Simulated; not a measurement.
# BaTe (Fm-3m): refractive index against wavelength

The refractive index of BaTe (Fm-3m) below the direct gap (1.77 eV on the mesh) is read from one computed spectrum, n = √(Re ε).

Symmetry: Fm-3m, No. 225, cubic system. Conventional cell: a = 6.820 Å, b = 6.820 Å, c = 6.820 Å, α = 90.00°, β = 90.00°, γ = 90.00°. Around Ba on site a lie 6 Te at 3.41 Å. Te on site b is surrounded by 6 Ba at 3.41 Å.

Method: PBE, independent particles, k-mesh 10×10×10 with interpolation inside its cells, Gaussian parameter 0.2 eV.

Launch of the response step: `dft run input.yaml --threads 4 --pin off --max-ram 8192MiB --backend cpu --events-out ev --progress --plain --runs-dir out`. The run took 9 s, on 4 threads of Intel(R) Xeon(R) Platinum 8488C (Sapphire Rapids) (shared host).

| wavelength (nm) | photon energy E (eV) | n |
| --- | --- | --- |
| 3000 | 0.413 | 2.6572 |
| 2000 | 0.620 | 2.6744 |
| 1550 | 0.800 | 2.6964 |
| 1310 | 0.946 | 2.7202 |
| 1064 | 1.165 | ? |

In the single-oscillator model n² − 1 = E₀E_d/(E₀² − E²), so 1/(n² − 1) = E₀/E_d − E²/(E₀E_d) is linear in E².

Working, on the rows shown:

| x = E² (eV²) | y = 1/(n² − 1) |
| --- | --- |
| 0.170801 | 0.164997 |
| 0.384302 | 0.162538 |
| 0.639837 | 0.159475 |
| 0.895757 | 0.156263 |

Means: x̄ = 0.52267, ȳ = 0.16082. Σ(x − x̄)(y − ȳ) = -0.003565, Σ(x − x̄)² = 0.2959. Slope = -0.003565 / 0.2959 = -0.01205; intercept = ȳ − slope · x̄ = 0.16712. Turned back into n, the line misses the rows shown by at most 0.0005.

**Question.** What does the fit predict for the withheld row, and how well does it do?

**Answer.** At x = 1.3578 the line gives y = 0.15075, that is 2.7628. The run gave 2.7692, so the extrapolation is off by 0.0064, 6 % of the range in the table.

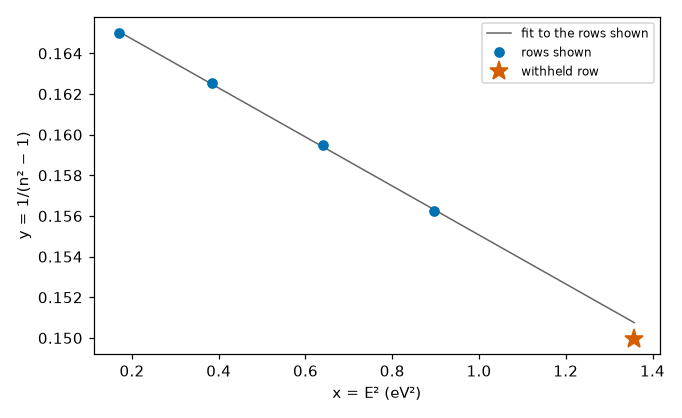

Refitted with all rows, the slope is -0.01267 and the intercept 0.16739. These give E₀ = √(intercept/−slope) = 3.63 eV and E_d = E₀/intercept = 21.7 eV; E₀ is 2.1 times the direct gap. The electronic limit at long wavelengths, without lattice vibrations, is n = √(1 + 1/intercept) = 2.641. The cell comes from an older database entry, whose edges can be off by a per cent or so. Excitons are left out and so are local fields; PBE gaps are as a rule too small. Spin-orbit coupling is left out.
